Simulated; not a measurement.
# Structure of MnS

MnS (space group R3̄m, No. 166), with a = 3.572 Å and c = 8.649 Å. The picture shows the structure after relaxing cell and atoms with PBEsol.

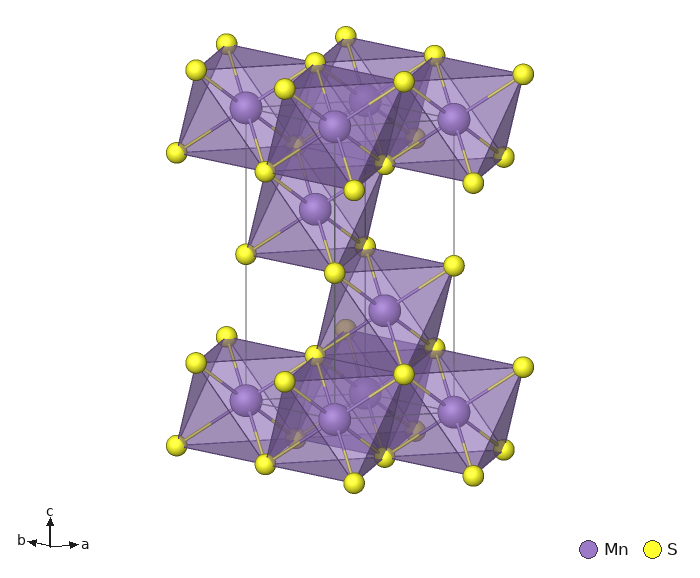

The Mn atoms sit inside the shaded polyhedra. Thin lines mark the conventional cell. Atoms beyond the cell are drawn where they complete the neighbours of those inside.

Around each Mn lie six S, at the corners of a regular octahedron, 2.52 Å away. The MnS₆ octahedra share edges and corners with one another. Each S is bound to six Mn. The bonds link all atoms into one three-dimensional net.

The conventional cell holds 3 formula units in 95.6 Å³, which makes a density of 4.53 g/cm³.

Cost of the run (cell relaxation, PBEsol, spin-polarised, MnS, 4 atoms, k-mesh 10×10×10, cutoff 420 eV): 42 s of wall time on 4 threads of Arm Neoverse V1, shared host.
